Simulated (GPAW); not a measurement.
# The Cl K absorption edge of CdCl₂ in polarised light

CdCl₂ in the trigonal space group R3̄m, with a = 3.850 Å and c = 17.460 Å. The absorbing Cl atom has three Cd at 2.66 Å as nearest neighbours. GPAW gave the spectrum, with LDA and dipole transitions into the empty bands. One of the 12 atoms of the repeated cell carries a full core hole. Each line is drawn as a Gaussian of 0.9 eV full width that widens to 3.5 eV at 25 eV.

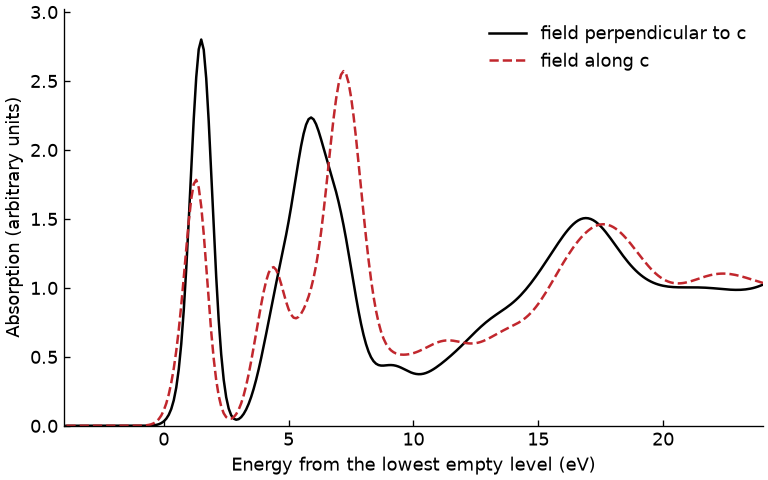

The highest maximum belongs to the field perpendicular to c, at 1.5 eV; the curve for the field along c peaks at 7.2 eV with 92 % of that height. At a K edge the field picks out the empty p states that point along it, so the difference shows how these are oriented. The curves are means over the equivalent atoms of the cell. The cell is small for a core hole: its images are 7.3 Å away.

Values given without a source come from calculations.

What the underlying runs cost (GPAW, LDA, CdCl2, cutoff 430 eV), all on 4 MPI ranks of Arm Neoverse V2, shared host:

| run | atoms | k-mesh | spectrum's k-mesh | empty bands | core hole | wall time |
| --- | --- | --- | --- | --- | --- | --- |
| SCF | 3 | 8×8×8 | – | – | – | 30 s |
| core-level spectrum | 12 | 3×3×3 | 4×4×4 | 180 | FCH | 5.1 min |
